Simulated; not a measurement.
**Run report: EuZnGa, single-point calculation**

- system: EuZnGa (6 atoms in the cell)
- method: DFT PBEsol, scalar-relativistic, plane waves, PAW, spin-polarised

The structure derives from a Materials Project entry. Figures and captions count atoms from 1; the log counts them from 0 in places.

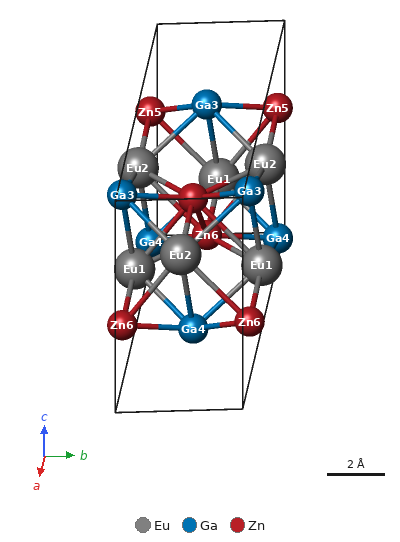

Fig. 1: The structure as given in the input (ball-and-stick view of the cell 2 times as large as that of the calculation, set on its symmetry axes, seen at an oblique angle; atoms are numbered from 1 in the order of the input). An atom can appear more than once, as a periodic image.

### Input file
```yaml
crystal:
  lattice:
    - [5.31654998, -2.30156635, 0.0]
    - [5.31654998, 2.30156635, 0.0]
    - [-5.28805317, 0.0, 5.43464671]
  atoms:
    - { symbol: Eu, position: [0.5420931, 0.5420931, 0.29681307], spin: 7.0 }
    - { symbol: Eu, position: [0.4579069, 0.4579069, 0.70318693], spin: 7.0 }
    - { symbol: Ga, position: [0.83881288, 0.83881288, 0.89454071] }
    - { symbol: Ga, position: [0.16118712, 0.16118712, 0.10545929] }
    - { symbol: Zn, position: [0.16582796, 0.16582796, 0.72541894] }
    - { symbol: Zn, position: [0.83417204, 0.83417204, 0.27458106] }
basis:
  ecutwfc: 420
kpoints:
  mp_grid: { grid: [4, 4, 4] }
hamiltonian:
  xc: pbesol
scf:
  occupations: { method: gaussian, width: 0.1 }
  lower_state_search: "off"
output:
  forces: true
  stress: true
  eigenvalues: true
  populations: true
  hubbard: { sites: [{ species: Eu, l: f }] }
magnetization:
  spin_polarized: true
```

Command:
```bash
dft run input.yaml --threads 8 --pin off --max-ram 14336MiB --backend cpu --events-out ev --progress --plain --runs-dir out
```

### Output
```
Eu: projections on atomic orbitals take those of the free atom [Kr 4d10] 4f7 5s2 5p6 5d0 6s2, of charge +0.00 (hamiltonian.pseudopotentials.projection_atoms); the dataset's partial waves leave at most 1.0e-3 of an orbital's norm unspanned inside its sphere
Engine: dft, aarch64-unknown-linux-gnu
Pseudopotentials: kind: paw
Pseudopotential: Eu, paw, valence charge 17, recommended cutoff 420 eV (normal), Eu.paw
Pseudopotential: Ga, paw, valence charge 13, recommended cutoff 420 eV (normal), Ga.paw
Pseudopotential: Zn, paw, valence charge 12, recommended cutoff 420 eV (normal), Zn.paw
Functional definition: PBEsol
  exchange = pbesol_x
  correlation = pbesol_c
Crystal: 6 atoms, lattice volume = 133.001 Å³
Basis set: ecut = 420 eV, 2605 PW (Γ), exchange–correlation on 80×80×108 points (8 copies of the dense FFT grid, shifted against one another)
Bands: 59, of which v1, the nominal top of the filled ones, is band 42 counted from 1 (41 counted from 0)
Symmetry: 4 space group operations
Space group: C2/m (ITA 12), of the structure as read, at distance tolerance 5.1e-5 Å
Magnetic group: BNS 12.58 (UNI 65), of the structure as read, at distance tolerance 5.1e-5 Å
k-points: 24 of 64
Non-local potential: Eu, projectors of the file, l = 0: 3, l = 1: 2, l = 2: 2, l = 3: 3
Non-local potential: Ga, projectors of the file, l = 0: 2, l = 1: 2, l = 2: 3, l = 3: 1
Non-local potential: Zn, projectors of the file, l = 0: 2, l = 1: 2, l = 2: 3, l = 3: 1
PAW form: soft (Blöchl's): semilocal exchange-correlation on the pseudo side does not see the compensation charge
PAW frozen core: Eu, regenerated for the run's functional, and the local potential with it (the file was generated under x = pbe(κ = 0.804, μ = 0.2195149727645171), c = pbe(β = 0.06672455060314922))
PAW frozen core: Ga, regenerated for the run's functional, and the local potential with it (the file was generated under x = pbe(κ = 0.804, μ = 0.2195149727645171), c = pbe(β = 0.06672455060314922))
PAW frozen core: Zn, regenerated for the run's functional, and the local potential with it (the file was generated under x = pbe(κ = 0.804, μ = 0.2195149727645171), c = pbe(β = 0.06672455060314922))
PAW one-centre angular grid: Eu, 590 points (default); XC on 64 Gauss nodes
PAW one-centre angular grid: Ga, 590 points (default); XC on 64 Gauss nodes
PAW one-centre angular grid: Zn, 590 points (default); XC on 64 Gauss nodes
Initial density: superposition of atomic densities (chi_scale 0.1, normalization cell)
Starting moments: Σ|m| = 14 μB on 2 of 6 sites
Initial wavefunctions: pseudopotential atomic-orbital guess
Functional: x = pbesol(κ = 0.804, μ = 0.12345679012345678), c = pbesol(β = 0.046)
SCF iter   1: F=—  HF=-31376.830241 eV  |F-HF|=—  |Δ(HF+E_count)|=         —  Δρ=2.48e-1 (↑2.48e-1 ↓1.88e-1)  dr2=8.92e0  dr2_m=5.73e1  M=15.330 μB ∫|m|=15.378 μB  β_m=1.00  ethr=3.10e-3  ⟨swp⟩=6.3  Hψ=11624  notcnv=0  defer=1
preconditioner: auto → Kerker (q_TF=auto, 2.527 Å⁻¹)  [metal: Δε(μ)=0.024 eV  Ē_g=10.741 eV  σ=0.100 eV  W_gap=0.13  n_scr=36 (ndim 8)  ℏωp=28.8 eV  f_vac=0.000  D(μ)=4.45/eV (n_scr^D=36)]
spin=Collinear: Kerker preconditioning applied to the charge; magnetization (m = ρ↑ − ρ↓) channel mixes plain (no charge-response kernel on spin).
SCF iter   2: F=—  HF=-31363.261213 eV  |F-HF|=—  |Δ(HF+E_count)|=    1.36e1  Δρ=2.38e-2 (↑2.38e-2 ↓2.11e-2)  dr2=9.93e-1  dr2_m=4.68e-1  M=14.380 μB ∫|m|=14.487 μB  β_m=1.00  ethr=3.10e-3  ⟨swp⟩=3.5  Hψ=7534  notcnv=0  defer=201
SCF iter   3: F=—  HF=-31368.953981 eV  |F-HF|=—  |Δ(HF+E_count)|=    5.69e0  Δρ=1.51e-2 (↑1.51e-2 ↓7.99e-3)  dr2=8.43e-1  dr2_m=3.91e-2  M=14.285 μB ∫|m|=14.396 μB  β_m=1.00  ethr=1.18e-3  ⟨swp⟩=2.5  Hψ=5094  notcnv=0  defer=206
SCF iter   4: F=—  HF=-31374.665831 eV  |F-HF|=—  |Δ(HF+E_count)|=    5.71e0  Δρ=6.10e-2 (↑6.10e-2 ↓6.76e-3)  dr2=4.29e0  dr2_m=1.27e0  M=13.002 μB ∫|m|=13.239 μB  β_m=0.30  ethr=1.00e-3  ⟨swp⟩=4.0  Hψ=7470  notcnv=0  defer=201
SCF iter   5: F=—  HF=-31377.402046 eV  |F-HF|=—  |Δ(HF+E_count)|=    2.74e0  Δρ=4.23e-3 (↑2.55e-3 ↓4.23e-3)  dr2=4.41e-2  dr2_m=4.43e-3  M=13.841 μB ∫|m|=13.990 μB  β_m=1.00  ethr=1.00e-3  ⟨swp⟩=3.1  Hψ=5297  notcnv=0  defer=198
SCF iter   6: F=—  HF=-31378.661225 eV  |F-HF|=—  |Δ(HF+E_count)|=    1.26e0  Δρ=1.13e-2 (↑1.13e-2 ↓2.51e-3)  dr2=1.77e-1  dr2_m=3.31e-2  M=14.049 μB ∫|m|=14.173 μB  β_m=1.00  ethr=5.25e-5  ⟨swp⟩=2.0  Hψ=5289  notcnv=0  defer=199
SCF iter   7: F=—  HF=-31379.404841 eV  |F-HF|=—  |Δ(HF+E_count)|=   7.44e-1  Δρ=9.77e-3 (↑9.77e-3 ↓2.33e-3)  dr2=1.55e-1  dr2_m=2.11e-2  M=14.039 μB ∫|m|=14.157 μB  β_m=1.00  ethr=5.25e-5  ⟨swp⟩=2.2  Hψ=4986  notcnv=0  defer=199
SCF iter   8: F=—  HF=-31379.689646 eV  |F-HF|=—  |Δ(HF+E_count)|=   2.85e-1  Δρ=1.78e-3 (↑1.78e-3 ↓1.53e-3)  dr2=2.94e-3  dr2_m=2.17e-3  M=13.889 μB ∫|m|=14.024 μB  β_m=0.30  ethr=5.25e-5  ⟨swp⟩=2.6  Hψ=5504  notcnv=0  defer=199
SCF iter   9: F=—  HF=-31379.794703 eV  |F-HF|=—  |Δ(HF+E_count)|=   1.05e-1  Δρ=1.30e-3 (↑1.24e-3 ↓1.30e-3)  dr2=2.41e-3  dr2_m=1.25e-3  M=13.892 μB ∫|m|=14.027 μB  β_m=0.30  ethr=3.49e-6  ⟨swp⟩=2.1  Hψ=5118  notcnv=0  defer=197
Mixer restart at iter 9: flushing history
spin-set hold released at iteration 9 (site moments contracting): the magnetisation degrees of freedom join the quasi-Newton model from the next iteration; the mixer history was flushed
SCF iter  10: F=—  HF=-31379.846607 eV  |F-HF|=—  |Δ(HF+E_count)|=   5.19e-2  Δρ=1.25e-3 (↑1.25e-3 ↓1.14e-3)  dr2=2.02e-4  dr2_m=1.66e-3  M=13.870 μB ∫|m|=14.009 μB  β_m=0.56  ethr=2.87e-6  ⟨swp⟩=2.1  Hψ=4270  notcnv=0  defer=197
SCF iter  11: F=—  HF=-31379.904601 eV  |F-HF|=—  |Δ(HF+E_count)|=   5.80e-2  Δρ=7.23e-3 (↑7.23e-3 ↓7.43e-4)  dr2=7.38e-2  dr2_m=1.44e-2  M=13.991 μB ∫|m|=14.116 μB  β_m=0.56  ethr=2.40e-7  ⟨swp⟩=3.0  Hψ=7105  notcnv=0  defer=197
SCF iter  12: F=—  HF=-31379.899597 eV  |F-HF|=—  |Δ(HF+E_count)|=   5.00e-3  Δρ=2.00e-3 (↑2.00e-3 ↓3.52e-4)  dr2=3.64e-3  dr2_m=1.62e-3  M=13.840 μB ∫|m|=13.985 μB  β_m=0.78  ethr=2.40e-7  ⟨swp⟩=3.0  Hψ=6008  notcnv=0  defer=197
SCF iter  13: F=—  HF=-31379.899560 eV  |F-HF|=—  |Δ(HF+E_count)|=   3.68e-5  Δρ=1.28e-3 (↑1.28e-3 ↓1.24e-4)  dr2=1.88e-3  dr2_m=5.52e-4  M=13.846 μB ∫|m|=13.991 μB  β_m=0.89  ethr=2.40e-7  ⟨swp⟩=2.0  Hψ=3257  notcnv=0  defer=197
SCF iter  14: F=—  HF=-31379.899444 eV  |F-HF|=—  |Δ(HF+E_count)|=   1.16e-4  Δρ=5.56e-5 (↑5.56e-5 ↓4.23e-5)  dr2=8.65e-6  dr2_m=4.54e-7  M=13.865 μB ∫|m|=14.008 μB  β_m=0.66  ethr=2.40e-7  ⟨swp⟩=2.0  Hψ=4062  notcnv=0  defer=197
SCF iter  15: F=—  HF=-31379.899475 eV  |F-HF|=—  |Δ(HF+E_count)|=   3.07e-5  Δρ=7.40e-5 (↑7.40e-5 ↓1.42e-5)  dr2=7.04e-6  dr2_m=1.85e-6  M=13.867 μB ∫|m|=14.010 μB  β_m=0.83  ethr=1.03e-8  ⟨swp⟩=2.0  Hψ=4385  notcnv=0  defer=197
SCF iter  16: F=—  HF=-31379.899475 eV  |F-HF|=—  |Δ(HF+E_count)|=   4.49e-8  Δρ=3.94e-5 (↑3.94e-5 ↓8.57e-6)  dr2=2.54e-6  dr2_m=4.54e-7  M=13.867 μB ∫|m|=14.010 μB  β_m=0.91  ethr=8.38e-9  ⟨swp⟩=1.0  Hψ=2632  notcnv=0  defer=197
SCF iter  17: F=—  HF=-31379.899475 eV  |F-HF|=—  |Δ(HF+E_count)|=   1.59e-8  Δρ=1.00e-5 (↑9.84e-6 ↓1.00e-5)  dr2=3.73e-7  dr2_m=1.59e-9  M=13.867 μB ∫|m|=14.010 μB  β_m=0.67  ethr=3.02e-9  ⟨swp⟩=2.3  Hψ=3915  notcnv=0  defer=197
SCF iter  18: F=—  HF=-31379.899475 eV  |F-HF|=—  |Δ(HF+E_count)|=   2.04e-7  Δρ=1.20e-5 (↑1.20e-5 ↓2.13e-6)  dr2=2.13e-7  dr2_m=4.01e-8  M=13.867 μB ∫|m|=14.010 μB  β_m=0.83  ethr=4.44e-10  ⟨swp⟩=2.0  Hψ=4063  notcnv=0  defer=197
SCF iter  19: F=-31379.899475 eV  HF=-31379.899475 eV  |F-HF|=8.08e-10  |Δ(HF+E_count)|=   7.06e-9  Δρ=4.22e-7 (↑4.22e-7 ↓3.77e-7)  dr2=1.14e-9  dr2_m=7.36e-11  M=13.867 μB ∫|m|=14.010 μB  ethr=1.19e-10  ⟨swp⟩=11.7  Hψ=13131  notcnv=0
SCF 1 converged in 19 iterations: F = -31379.899475 eV  dr2 = 1.14e-9
  greatest PAW one-centre occupation: 1.000 electrons in one spin orbital (limit 2), on the Eu atom at site 1 (counted from 0), in its partial waves of l = 0
```

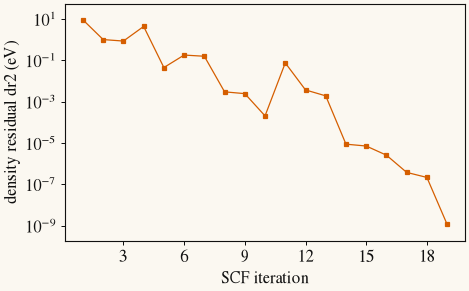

Fig. 2: Convergence of the self-consistent field: density residual dr2 against the SCF iteration. The residual falls unevenly and jumps up by a factor of two or more 3 times on the way down.

```
SCF converged after 19 iterations
Magnetization: 13.8668 μB (48.9334 up, 35.0666 down)
Absolute magnetization: 14.0056 μB (∫|ρ↑−ρ↓|, with the PAW one-centre terms)
Spin contamination: 0.1119 ħ² per cell (⟨S²⟩ above its minimum at these occupations)
Per-site moments (μB) at R_I (Å): [(6.702053543050813, 1.2843022225924257), (6.702053543050813, 1.2843022225924257), (-0.013050191177316853, 1.0646604180414871), (-0.013050191177316872, 1.0646604180414871), (-0.0028928169913514015, 1.0941041640758573), (-0.0028928169913514713, 1.0941041640758573)]
Free energy (F): -31379.899475 eV
Harris-Foulkes:  -31379.899475 eV  (|F-HF|=8.08e-10)
Internal energy: -31379.869943 eV  (E = F + TS)
E sigma→0 (E₀):  -31379.884709 eV
Entropy (-TS):   -0.029532 eV (-4.922 meV/atom)
Fermi energy:    10.711588 eV
--- Per-component energies (eV) ---
  E_band       = 39.969427
  E_kinetic    = 1205.198334
  E_local      = -10637.448770  (includes V_loc(G=0)·N_el)
  E_nonlocal   = 3002.955341
  E_hartree    = 4565.258580
  E_xc         = -766.636481
  E_vxc        = -633.811110  (∫ρ·V_xc dr)
  E_paw        = -20033.035306  (= ΣΔE_a)
  E_vpaw       = -2027.440808  (= ΣTr[D̂ρ^β])
  E_aug_tail   = -0.000971  (compensation charges beyond the density's cutoff)
  E_ewald      = -8720.654998
  E_core_change = 4.494328  (= ΣΔE_core)
  E_smearing   = -0.029532  (= −TS)
  E_closure    = 0.000000  (closes the sum)
  Σ components = -31379.899475   (vs F -31379.899475, Δ=0.00e0)
--- Forces (eV/Å), atoms counted from 1 ---
  atom   1  Eu    -0.04504868    -0.00000000    -0.06597561
  atom   2  Eu     0.04504868     0.00000000     0.06597561
  atom   3  Ga    -0.09587512     0.00000000    -0.00873856
  atom   4  Ga     0.09587512    -0.00000000     0.00873856
  atom   5  Zn     0.00105961    -0.00000000     0.00179466
  atom   6  Zn    -0.00105961     0.00000000    -0.00179466
  max |Σ_I F_I| component: 1.37e-17 eV/Å
--- Stress (GPa, compression-positive) ---
       -2.960972       0.000000       0.107199
        0.000000      -3.196195      -0.000000
        0.107199      -0.000000      -3.632375
  P = ⅓ Tr σ = -3.2632 GPa (-32.632 kbar)
--- Band table (eV; the first three rows and the last of 48) ---
  k-point 0 ↑: bands = ["-30.4566", "-30.4316", "-9.3335", "-9.3008", "-9.1812", "-9.1728", "-9.1466", "-9.0621", "-3.7624", "-3.6620", "-3.6551", "-3.6071", "-3.5991", "-3.5945", "-3.5763", "-3.5272", "-3.5267", "-3.4649", "2.1270", "3.5298", "3.5831", "3.6660", "3.7063", "3.7568", "3.7720", "3.8301", "3.8632", "3.8904", "3.9228", "5.5651", "7.3272", "8.7573", "9.1818", "9.4006", "9.7020", "10.1493", "10.1688", "10.3582", "10.3713", "10.3749", "10.3760", "10.3883", "10.4077", "10.4136", "10.4307", "10.4322", "10.4578", "10.4813", "10.4859", "10.6817", "11.6435", "11.8252", "13.1593", "13.6906", "13.7583", "14.0337", "14.8414", "15.1959", "15.7163"]
  k-point 1 ↑: bands = ["-30.4542", "-30.4339", "-9.3210", "-9.2816", "-9.1866", "-9.1779", "-9.1408", "-9.1015", "-3.7627", "-3.6592", "-3.6563", "-3.6093", "-3.6014", "-3.5963", "-3.5773", "-3.5278", "-3.5268", "-3.4628", "2.4167", "3.5170", "3.5719", "3.6539", "3.6762", "3.7748", "3.7784", "3.7970", "3.8917", "3.9039", "3.9419", "5.2671", "7.2552", "8.3078", "9.4970", "9.6688", "9.8826", "10.0206", "10.2698", "10.3389", "10.3577", "10.3611", "10.3803", "10.4079", "10.4127", "10.4342", "10.4390", "10.4692", "10.4812", "10.5765", "10.6142", "10.6399", "11.2789", "12.4264", "12.9311", "13.0414", "13.3661", "13.8661", "14.1228", "15.4311", "15.9944"]
  k-point 2 ↑: bands = ["-30.4510", "-30.4370", "-9.3170", "-9.2148", "-9.2029", "-9.1908", "-9.1601", "-9.1362", "-3.7630", "-3.6575", "-3.6561", "-3.6119", "-3.6038", "-3.5980", "-3.5782", "-3.5284", "-3.5269", "-3.4608", "2.8023", "3.4965", "3.5635", "3.6402", "3.6495", "3.7707", "3.7947", "3.8223", "3.8998", "3.9222", "4.0141", "4.6830", "7.6269", "7.8962", "9.3681", "9.6447", "9.9818", "10.1097", "10.2958", "10.3233", "10.3567", "10.3591", "10.3815", "10.4201", "10.4265", "10.4274", "10.4379", "10.4793", "10.5154", "10.5845", "10.8981", "10.9258", "11.1724", "12.1240", "12.3421", "13.2839", "13.5967", "13.6856", "14.5470", "15.0166", "15.6879"]
  k-point 23 ↓: bands = ["-27.4393", "-27.4310", "-7.1068", "-7.0545", "-6.9682", "-6.9198", "-6.9150", "-6.8805", "-3.7718", "-3.6709", "-3.6699", "-3.6130", "-3.5873", "-3.5868", "-3.5866", "-3.5222", "-3.5214", "-3.4708", "3.1857", "3.4288", "3.5830", "3.6585", "3.7187", "3.7571", "3.8256", "3.8537", "3.8619", "3.9503", "4.0302", "4.1747", "8.4114", "8.4350", "9.5819", "9.7113", "10.7934", "11.0648", "11.8353", "11.8828", "13.2439", "13.6585", "13.8108", "13.8802", "14.4744", "14.7436", "14.7824", "14.8294", "14.9360", "14.9910", "15.0486", "15.1020", "15.1164", "15.1197", "15.1397", "15.2835", "15.2877", "15.5091", "15.6916", "16.1080", "16.3033"]
--- Löwdin populations: 6 sites ---
  site symbol       q [e]    m [muB]
     0     Eu     17.2456     6.9807
     1     Eu     17.2456     6.9807
     2     Ga     13.7469    -0.0338
     3     Ga     13.7469    -0.0338
     4     Zn     10.7917    -0.0173
     5     Zn     10.7917    -0.0173
  spilling = 0.005140 (of n_electrons = 84.000000)
--- Occupation matrices: 2 shells (Löwdin-built; ε = 2.00e-2, provisional) ---
  Eu0 f_4F: site group Cs (m)
  Eu0 f_4F up     Tr n = 6.7561  λ = 0.950 0.958 0.959 0.967 0.967 0.977 0.979  [7× z3 0.14 A'(0.57)]
  Eu0 f_4F dn     Tr n = 0.0306  λ = 0.003 0.003 0.004 0.004 0.005 0.006 0.006  [7× z3 0.14 A'(0.57)]
  Eu1 f_4F: site group Cs (m)
  Eu1 f_4F up     Tr n = 6.7561  λ = 0.950 0.958 0.959 0.967 0.967 0.977 0.979  [7× z3 0.14 A'(0.57)]
  Eu1 f_4F dn     Tr n = 0.0306  λ = 0.003 0.003 0.004 0.004 0.005 0.006 0.006  [7× z3 0.14 A'(0.57)]
  Tr n, λ and their labels are of the run-group-symmetrised matrices; stabiliser: 4 of 8 elements of G0×{1,Θ} (closed), max defect 4.6e-15 at τ = 4.2e-3
```

### File populations.tsv
```
# site	symbol	l	j	q_up	q_dn
# orbitals = lowdin
# n_electrons = 84.000000
# spilling = 0.005140
# projection_atom_Eu: [Kr 4d10] 4f7 5s2 5p6 5d0 6s2
0	Eu	0_5S	-	0.963189	0.967358
0	Eu	0_6S	-	0.266935	0.232023
0	Eu	1_5P	-	2.986779	2.979054
0	Eu	2_5D	-	1.140159	0.923435
0	Eu	3_4F	-	6.756082	0.030560
1	Eu	0_5S	-	0.963189	0.967358
1	Eu	0_6S	-	0.266935	0.232023
1	Eu	1_5P	-	2.986779	2.979054
1	Eu	2_5D	-	1.140159	0.923435
1	Eu	3_4F	-	6.756082	0.030560
2	Ga	0_4S	-	0.602592	0.621495
2	Ga	1_4P	-	1.261323	1.276854
2	Ga	2_3D	-	4.992636	4.991999
3	Ga	0_4S	-	0.602592	0.621495
3	Ga	1_4P	-	1.261323	1.276854
3	Ga	2_3D	-	4.992636	4.991999
4	Zn	0_4S	-	0.417969	0.436487
4	Zn	2_3D	-	4.969207	4.968005
5	Zn	0_4S	-	0.417969	0.436487
5	Zn	2_3D	-	4.969207	4.968005
```

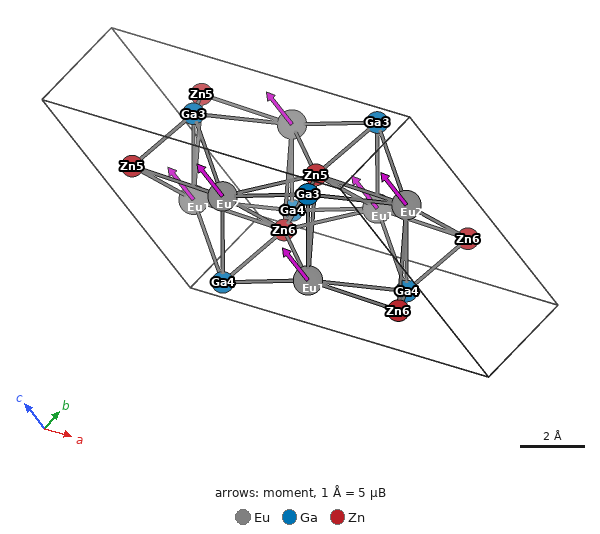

Fig. 3: Magnetic moments of the sites as pink arrows (ball-and-stick view of the cell 2 times as large as that of the calculation, set on its symmetry axes, seen at an oblique angle; atoms are numbered from 1 in the order of the input); small moments hardly show. The run is collinear, so the axis drawn is arbitrary. Site moments: Eu1, Eu2 (6.70 μB). They are counted near the atoms and needn't add up to the moment of the cell.

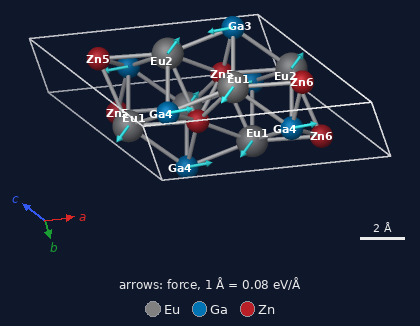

Fig. 4: Forces on the atoms as teal arrows (ball-and-stick view of the cell 2 times as large as that of the calculation, set on its symmetry axes, seen at an oblique angle; atoms are numbered from 1 in the order of the input); the smallest are left out. The largest act on Ga3, Ga4 (0.10 eV/Å); Eu1, Eu2 (0.08 eV/Å). The geometry is not a stationary point of this energy.

### Summary

```csv
quantity,value
outcome,converged
space group (tolerance 0.01 Å),C2/m (12)
electrons treated,84
free energy,−31379.8995 eV
Fermi energy,10.712 eV
gap on the k-point mesh,none (metallic)
net moment of the cell,13.87 μB
integrated absolute moment,14.01 μB
pressure,−3.26 GPa
largest force (length of the vector),0.096 eV/Å
hardware,"8 threads of Arm Neoverse V1, 24 GiB of memory available, shared host"
wall time,7.5 s (CPU time 53 s)
peak memory,0.9 GiB
```

### Remarks

The electronic state found may not be the lowest one.
